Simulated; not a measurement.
# Valence photoemission of SnS₂: which shell makes which peak

Berndtite-2T (SnS₂) (space group P3̄m1, No. 164); a = 3.639 Å and c = 5.868 Å. Calculated with the PBE functional (a plane-wave cutoff of 420 eV and 12 × 12 × 6 k-points); the density of states was taken on 12 × 12 × 8 k-points. Each shell's density of states is weighted with its atomic cross section and its angular factor (linearly polarised light, analyser at 0°) and broadened (Gaussian of 0.35 eV, Lorentzian of 0.05 eV growing by 0.03 eV per eV of depth).

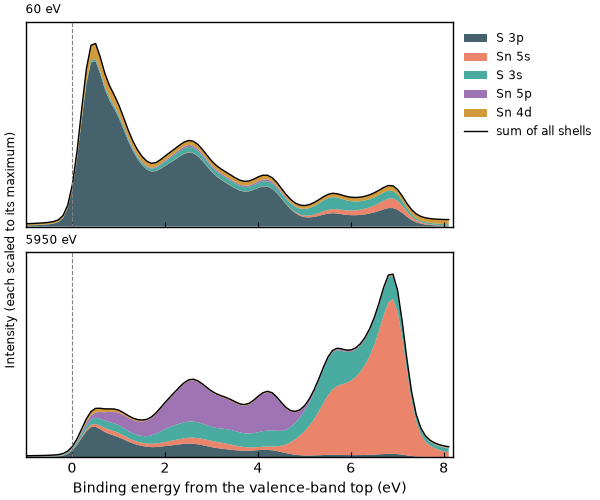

At 60 eV the plotted intensity is mainly S 3p (78 %). At 5950 eV the plotted intensity is a mix of Sn 5s (43 %), S 3s (22 %) and Sn 5p (21 %). The share of Sn 5s grows the most on going to the higher photon energy. Between 60 and 5950 eV the cross section per electron falls by a factor of 73000 for S 3p and of 1100 for Sn 5s. Other strong lines lie outside the plot: S 3s at 11.3 eV and Sn 4d at 20.9 eV. Measured levels of such inner shells lie deeper. Spin–orbit coupling, left out here, splits the Sn 4d line.

Measured spectra hold satellites and a background too, and their peaks are shifted by self-energy effects. The run has no spin–orbit coupling, which matters for Sn.

Run time: 8.9 s on 2 threads of Intel Xeon Platinum 8259CL at 2.50GHz (Skylake/Cascade Lake), shared host (SCF, fields at the nuclei and DOS, PBE, SnS2, 3 atoms, k-mesh 12×12×6, cutoff 420 eV, dense mesh 12×12×8).
